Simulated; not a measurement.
**NMR shift of metallic HfB from a Zeeman field**

Aim: the contact shift that conduction electrons give to the nuclei of HfB, and how far it is converged.

Main program and level: unnamed code; DFT, PBE, plane-wave PAW, default files (PAW set soft_2), collinear spin, scalar-relativistic.

## (1) Starting point

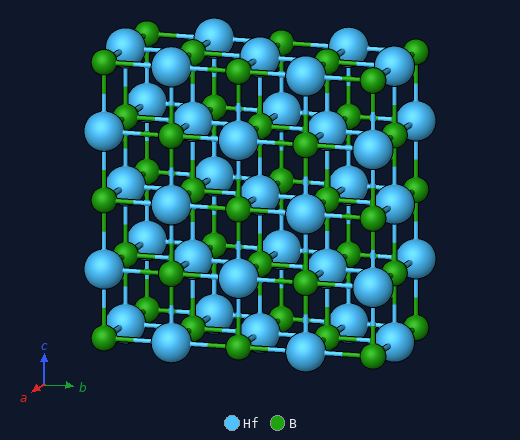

The starting structure, seen slightly off an axis (hafnium blue, boron green). 1×2×2 cells are drawn. This picture shows the conventional cell, with its axes. Some periodic images of atoms are drawn too.

The cell is an entry of the Crystallography Open Database; it need not be the form that is stable at ambient conditions.

## (2) Applying a field to the spins

A field acting on the spins alone polarises the electrons at the Fermi level, and through exchange the cores. The spin density that this leaves at a nucleus gives the contact field (2μ₀/3) μB ρ_s, and its ratio to B is the isotropic contact shift K; the spin-dipolar anisotropy is not included. The field, 300 T, is far above laboratory fields so that the moment stands clear of numerical noise; it splits the spins by 35 meV, against a smearing of 100 meV. The net moment comes from states near the Fermi level, so the mesh must be dense.

Contents of input.yaml:

```yaml
crystal:
  lattice:
    - [0.0, 2.31, 2.31]
    - [2.31, 0.0, 2.31]
    - [2.31, 2.31, 0.0]
  atoms:
    - { symbol: Hf, position: [0.5, 0.5, 0.5] }
    - { symbol: B, position: [0.0, 0.0, 0.0] }
kpoints:
  mp_grid: { grid: [20, 20, 20] }
scf:
  lower_state_search: "off"
  occupations: { method: fermi_dirac, width: 0.1 }
  convergence: { dr2_threshold: 1.0e-10 }
hamiltonian:
  xc: pbe
output:
  efg:
    contact_densities: true
    quadrupole_moments_barn: { Hf: 3.365, B: 0.04059 }
  forces: false
  dos: { de: 0.02 }
  write_density: true
  write_potential: true
  elf: true
  volumetric_format: npy
magnetization:
  spin_polarized: true
  magnetic_field: 300
```

Started as:

```
dft run input.yaml --threads 4 --pin off --max-ram 8192MiB --backend cpu --events-out ev --progress --plain --runs-dir out
```

Numbers of over 12 decimals in the logs are rounded to 6 here.

The log of the run:

```text
[a pick of lines, long numbers rounded; other set-up, energy and force rows are left out]
Functional definition: PBE
Basis set: ecut = 420 eV, 531 PW (Γ)
Symmetry: 48 space group operations
k-points: 256 of 8000
SCF iter   1: F=—  HF=-15878.522438 eV  |F-HF|=—  |Δ(HF+E_count)|=         —  Δρ=3.99e-2 (↑3.99e-2 ↓3.96e-2)  dr2=2.14e0  dr2_m=3.85e-5  M=0.017 μB ∫|m|=0.017 μB  β_m=1.00  ethr=3.10e-3  ⟨swp⟩=4.8  Hψ=42590  notcnv=0
preconditioner: auto → Kerker (q_TF=auto, 2.803 Å⁻¹)  [metal: Δε(μ)=0.002 eV  Ē_g=18.162 eV  σ=0.100 eV  W_gap=0.01  n_scr=14 (ndim 8)  ℏωp=38.9 eV  f_vac=0.000  D(μ)=1.00/eV (n_scr^D=8)]
SCF iter   2: F=—  HF=-15877.350505 eV  |F-HF|=—  |Δ(HF+E_count)|=    1.17e0  Δρ=4.50e-2 (↑4.50e-2 ↓3.03e-2)  dr2=1.03e0  dr2_m=1.63e-1  M=1.154 μB ∫|m|=1.154 μB  ethr=3.10e-3  ⟨swp⟩=2.1  Hψ=16713  notcnv=0  defer=413
SCF iter   3: F=—  HF=-15878.000773 eV  |F-HF|=—  |Δ(HF+E_count)|=         —  Δρ=3.52e-2 (↑2.89e-2 ↓3.52e-2)  dr2=9.65e-1  dr2_m=7.25e-2  M=0.348 μB ∫|m|=0.349 μB  β_m=0.30  ethr=3.10e-3  ⟨swp⟩=1.8  Hψ=15411  notcnv=0  defer=291
SCF iter   4: F=—  HF=-15877.890417 eV  |F-HF|=—  |Δ(HF+E_count)|=   1.10e-1  Δρ=2.59e-2 (↑2.04e-2 ↓2.59e-2)  dr2=4.59e-1  dr2_m=4.46e-2  M=0.276 μB ∫|m|=0.277 μB  β_m=0.30  ethr=3.10e-3  ⟨swp⟩=2.0  Hψ=11986  notcnv=0  defer=291
SCF iter   5: F=—  HF=-15877.770371 eV  |F-HF|=—  |Δ(HF+E_count)|=   1.20e-1  Δρ=1.19e-2 (↑1.19e-2 ↓1.19e-2)  dr2=7.36e-3  dr2_m=2.93e-2  M=0.217 μB ∫|m|=0.219 μB  β_m=0.30  ethr=1.58e-3  ⟨swp⟩=2.2  Hψ=15640  notcnv=0  defer=343
SCF iter   6: F=—  HF=-15877.792168 eV  |F-HF|=—  |Δ(HF+E_count)|=   2.18e-2  Δρ=9.76e-3 (↑9.76e-3 ↓8.92e-3)  dr2=2.71e-3  dr2_m=1.85e-2  M=0.176 μB ∫|m|=0.178 μB  β_m=0.30  ethr=2.54e-5  ⟨swp⟩=2.1  Hψ=19318  notcnv=0  defer=331
SCF iter   7: F=—  HF=-15877.807169 eV  |F-HF|=—  |Δ(HF+E_count)|=   1.50e-2  Δρ=7.29e-3 (↑7.17e-3 ↓7.29e-3)  dr2=5.32e-4  dr2_m=1.15e-2  M=0.144 μB ∫|m|=0.146 μB  β_m=0.30  ethr=9.34e-6  ⟨swp⟩=2.0  Hψ=17701  notcnv=0  defer=330
SCF iter   8: F=—  HF=-15877.814034 eV  |F-HF|=—  |Δ(HF+E_count)|=   6.87e-3  Δρ=5.84e-3 (↑5.50e-3 ↓5.84e-3)  dr2=1.32e-4  dr2_m=7.24e-3  M=0.120 μB ∫|m|=0.122 μB  β_m=0.30  ethr=1.84e-6  ⟨swp⟩=2.1  Hψ=14866  notcnv=0  defer=330
SCF iter   9: F=—  HF=-15877.818573 eV  |F-HF|=—  |Δ(HF+E_count)|=   4.54e-3  Δρ=4.55e-3 (↑4.48e-3 ↓4.55e-3)  dr2=3.06e-5  dr2_m=4.58e-3  M=0.100 μB ∫|m|=0.102 μB  β_m=0.30  ethr=4.55e-7  ⟨swp⟩=2.0  Hψ=17340  notcnv=0  defer=330
SCF iter  10: F=—  HF=-15877.821486 eV  |F-HF|=—  |Δ(HF+E_count)|=   2.91e-3  Δρ=3.60e-3 (↑3.60e-3 ↓3.60e-3)  dr2=4.89e-6  dr2_m=2.92e-3  M=0.085 μB ∫|m|=0.086 μB  β_m=0.30  ethr=1.06e-7  ⟨swp⟩=2.3  Hψ=17810  notcnv=0  defer=329
SCF iter  11: F=—  HF=-15877.823342 eV  |F-HF|=—  |Δ(HF+E_count)|=   1.86e-3  Δρ=2.88e-3 (↑2.88e-3 ↓2.88e-3)  dr2=3.45e-6  dr2_m=1.87e-3  M=0.072 μB ∫|m|=0.074 μB  β_m=0.56  ethr=1.68e-8  ⟨swp⟩=3.0  Hψ=18822  notcnv=0  defer=329
SCF iter  12: F=—  HF=-15877.826614 eV  |F-HF|=—  |Δ(HF+E_count)|=   3.27e-3  Δρ=5.56e-4 (↑5.22e-4 ↓5.56e-4)  dr2=4.75e-6  dr2_m=6.41e-5  M=0.032 μB ∫|m|=0.032 μB  β_m=0.60  ethr=1.19e-8  ⟨swp⟩=3.1  Hψ=21842  notcnv=0  defer=329
SCF iter  13: F=—  HF=-15877.826681 eV  |F-HF|=—  |Δ(HF+E_count)|=         —  Δρ=3.83e-4 (↑3.83e-4 ↓3.82e-4)  dr2=2.31e-8  dr2_m=3.30e-5  M=0.017 μB ∫|m|=0.017 μB  β_m=0.60  ethr=1.19e-8  ⟨swp⟩=6.4  Hψ=43376  notcnv=0  defer=147
SCF iter  14: F=—  HF=-15877.826718 eV  |F-HF|=—  |Δ(HF+E_count)|=   3.67e-5  Δρ=2.25e-4 (↑2.25e-4 ↓2.22e-4)  dr2=3.31e-7  dr2_m=1.12e-5  M=0.019 μB ∫|m|=0.019 μB  β_m=0.80  ethr=7.98e-11  ⟨swp⟩=3.7  Hψ=29856  notcnv=0  defer=147
SCF iter  15: F=—  HF=-15877.826739 eV  |F-HF|=—  |Δ(HF+E_count)|=   2.15e-5  Δρ=7.33e-5 (↑6.15e-5 ↓7.33e-5)  dr2=1.17e-6  dr2_m=6.66e-7  M=0.022 μB ∫|m|=0.022 μB  β_m=0.64  ethr=7.98e-11  ⟨swp⟩=3.8  Hψ=26809  notcnv=0  defer=152
SCF iter  16: F=—  HF=-15877.826737 eV  |F-HF|=—  |Δ(HF+E_count)|=   2.02e-6  Δρ=2.09e-5 (↑1.92e-5 ↓2.09e-5)  dr2=3.74e-9  dr2_m=8.88e-8  M=0.023 μB ∫|m|=0.023 μB  β_m=0.82  ethr=7.98e-11  ⟨swp⟩=3.9  Hψ=26571  notcnv=0  defer=149
SCF iter  17: F=—  HF=-15877.826738 eV  |F-HF|=—  |Δ(HF+E_count)|=   1.86e-7  Δρ=3.31e-6 (↑3.31e-6 ↓3.13e-6)  dr2=1.74e-10  dr2_m=2.30e-9  M=0.023 μB ∫|m|=0.023 μB  β_m=0.91  ethr=1.29e-11  ⟨swp⟩=3.1  Hψ=19958  notcnv=0  defer=149
SCF iter  18: F=—  HF=-15877.826738 eV  |F-HF|=—  |Δ(HF+E_count)|=   6.75e-9  Δρ=6.87e-7 (↑6.84e-7 ↓6.87e-7)  dr2=1.69e-11  dr2_m=9.57e-11  M=0.023 μB ∫|m|=0.023 μB  β_m=0.96  ethr=1.00e-12  ⟨swp⟩=6.5  Hψ=34955  notcnv=0
SCF iter  19: F=-15877.826738 eV  HF=-15877.826738 eV  |F-HF|=1.09e-11  |Δ(HF+E_count)|=  1.86e-10  Δρ=6.51e-8 (↑5.57e-8 ↓6.51e-8)  dr2=1.88e-12  dr2_m=3.69e-13  M=0.023 μB ∫|m|=0.023 μB  β_m=0.96  ethr=1.00e-12  ⟨swp⟩=3.4  Hψ=25542  notcnv=0
SCF iter  20: F=-15877.826738 eV  HF=-15877.826738 eV  |F-HF|=1.82e-12  |Δ(HF+E_count)|=  1.46e-11  Δρ=2.51e-8 (↑1.98e-8 ↓2.51e-8)  dr2=1.17e-13  dr2_m=3.32e-14  M=0.023 μB ∫|m|=0.023 μB  ethr=1.00e-12  ⟨swp⟩=1.9  Hψ=23925  notcnv=0
SCF converged after 20 iterations
Magnetization: 0.0230 μB (14.5115 up, 14.4885 down)
Absolute magnetization: 0.0230 μB (∫|ρ↑−ρ↓|, with the PAW one-centre terms)
Per-site moments (μB) at R_I (Å): [(0.00452369, 0.952875), (0.00927047, 0.952875)]
Free energy (F): -15877.826738 eV
Fermi energy:    19.686591 eV
--- PAW observables at the nuclei: V_zz in 10²¹ V/m², potentials from the cell's mean, atoms counted from 1 ---
  atom   1  Hf V_zz =    +0.000000   η = 0.0000   by run symmetry: forbidden   C_q = +0.0000 MHz
            electrostatic potential = -14185.408327 V   contact ρ = 7528614.381484 e/Å³   contact ρ_s (e/Å³): all electrons -0.002469, valence -0.001657
  atom   2  B  V_zz =    -0.000000   η = 0.0000   by run symmetry: forbidden   C_q = -0.0000 MHz
            electrostatic potential = -338.127270 V   contact ρ = 488.838207 e/Å³   contact ρ_s (e/Å³): all electrons +0.003621, valence +0.008030
--- Band table (eV; the first three rows and the last of 512) ---
  k-point 0 ↑: bands = ["-40.2401", "-8.7422", "-8.7422", "-8.7422", "9.7738", "9.7738", "9.7738", "9.7741", "9.8654", "9.8654", "9.8654", "10.0671", "21.8073", "21.8073", "21.8073", "23.6669", "23.6669", "23.6669", "23.8220", "23.8220"]
  k-point 1 ↑: bands = ["-40.2390", "-8.7612", "-8.7441", "-8.7441", "9.7722", "9.7752", "9.7754", "9.7754", "9.8638", "9.8638", "9.8655", "10.1410", "21.5381", "21.7796", "21.7796", "22.9113", "22.9113", "23.8192", "24.7501", "24.7501"]
  k-point 2 ↑: bands = ["-40.2358", "-8.8161", "-8.7497", "-8.7497", "9.7691", "9.7786", "9.7798", "9.7798", "9.8593", "9.8593", "9.8656", "10.3574", "20.9259", "21.4675", "21.4675", "22.5580", "22.5580", "24.1033", "25.8444", "25.8444"]
  k-point 255 ↓: bands = ["-40.1416", "-9.1652", "-9.1652", "-8.9663", "9.8379", "9.8436", "9.8436", "9.8518", "9.8681", "9.8681", "9.8745", "14.0388", "18.3526", "18.3526", "18.4064", "25.2002", "25.2002", "27.5571", "27.6859", "30.8473"]
```

Wall time 22 s (4 threads of Intel Xeon at 2.50GHz (Skylake/Cascade Lake), shared host); peak memory 0.55 GiB; 68 s of CPU time.

The moment is 0.0230 μB a cell, a spin susceptibility of 21.4 × 10⁻⁶ emu per mole of atoms. With 7.769 T for 1 e/Å³:

| site | nucleus | contact shift (ppm) | from valence states | rest (mostly cores) |
| --- | --- | --- | --- | --- |
| Hf | 177Hf | -64 | -43 | -21 |
| B | 11B | 94 | 208 | -114 |

The split depends on the files: semicore shells that they treat as valence count in the first part.

## (3) Is the response linear?

The shift is a ratio that holds only while the moment grows in step with the field, so the field is doubled.

Changes to input.yaml since step 2:

```diff
@@ -21,9 +21,4 @@
   forces: false
-  dos: { de: 0.02 }
-  write_density: true
-  write_potential: true
-  elf: true
-  volumetric_format: npy
 magnetization:
   spin_polarized: true
-  magnetic_field: 300
+  magnetic_field: 600
```

The log of the run:

```text
[a pick of lines, long numbers rounded; other set-up, energy and force rows are left out]
[...]
Basis set: ecut = 420 eV, 531 PW (Γ)
[... 1 set-up line left out ...]
k-points: 256 of 8000
[...]
SCF converged after 19 iterations
Magnetization: 0.0461 μB (14.5230 up, 14.4770 down)
Absolute magnetization: 0.0461 μB (∫|ρ↑−ρ↓|, with the PAW one-centre terms)
Per-site moments (μB) at R_I (Å): [(0.00905247, 0.952875), (0.018546, 0.952875)]
Free energy (F): -15877.827338 eV
Fermi energy:    19.687425 eV
[...]
atom   1  Hf V_zz =    +0.000000   η = 0.0000   by run symmetry: forbidden   C_q = +0.0000 MHz
[...]
atom   2  B  V_zz =    -0.000000   η = 0.0000   by run symmetry: forbidden   C_q = -0.0000 MHz
[...]
```

Wall time 19 s (4 threads); peak memory 0.53 GiB.

The moment goes from 0.0230 to 0.0461 μB, a factor of 2.00, and the shift of Hf from -64 to -69 ppm. The response is not linear at these fields: Hf moves by -5 ppm, so the values depend on the field used.

## (4) Other settings

Each row names what differs in the settings from the first run, the PAW files staying the same unless named (PBE, default files (PAW set soft_2), mesh 20×20×20, fermi dirac smearing of 0.1 eV, cutoff 420 eV, 300 T). Shifts in ppm; times on 4 threads of Intel Xeon at 2.50GHz (Skylake/Cascade Lake), shared host.

```csv
run,time,χ_s (10⁻⁶ emu/mol),Hf,B
first run,22 s,21.4,-64,94
"JTH files, cutoff 1230 eV",40 s,21.8,-51,96
volume × 0.960,24 s,20.2,-77,97
mesh 10×10×10,9 s,28.6,636,123
mesh 25×25×25,37 s,21.6,-125,95
cold 0.1 eV,21 s,17.5,314,79
```

## (5) Results

| Item | Value |
| --- | --- |
| 177Hf contact shift | -64 ppm |
| 11B contact shift | 94 ppm |
| spin susceptibility | 21.4 × 10⁻⁶ emu per mole of atoms |

In words: The spin part of the Knight shift is -64 ppm on Hf and 94 ppm on B in the first run. For its size, with shifts under 60 ppm counted as 60, Hf moves most with the settings. Another form of smearing at the same width (cold) changes the shift of Hf by +378 ppm; it is narrower in effect than Fermi-Dirac smearing, so mesh noise enters. The finer mesh 25×25×25 changes the shift of Hf by -61 ppm; at least one site moves by over 5 %, so the first run is not converged in the mesh. Other files change the shift of Hf by +13 ppm (JTH files, with their own cutoff). Over the rows of this table on the first cell the shift spans -125 to 636 ppm on Hf and 79 to 123 ppm on B. On Hf the runs differ even in sign. 1 further run of this session (failed, refused or on trial settings) is not shown. The orbital shift is left out; on d- and f-block metals such as Hf it can be large. Spin-orbit coupling is missing.

[Logs are printed without paths, hosts, clocks, repeated set-up lines and the standing remarks that a program may print on its own settings, such as how far it seeks lower states.]

[Hosts, paths, dates, database ids (printed as entryN), source tags and the programs' standing remarks are cut or masked in the printed files.]
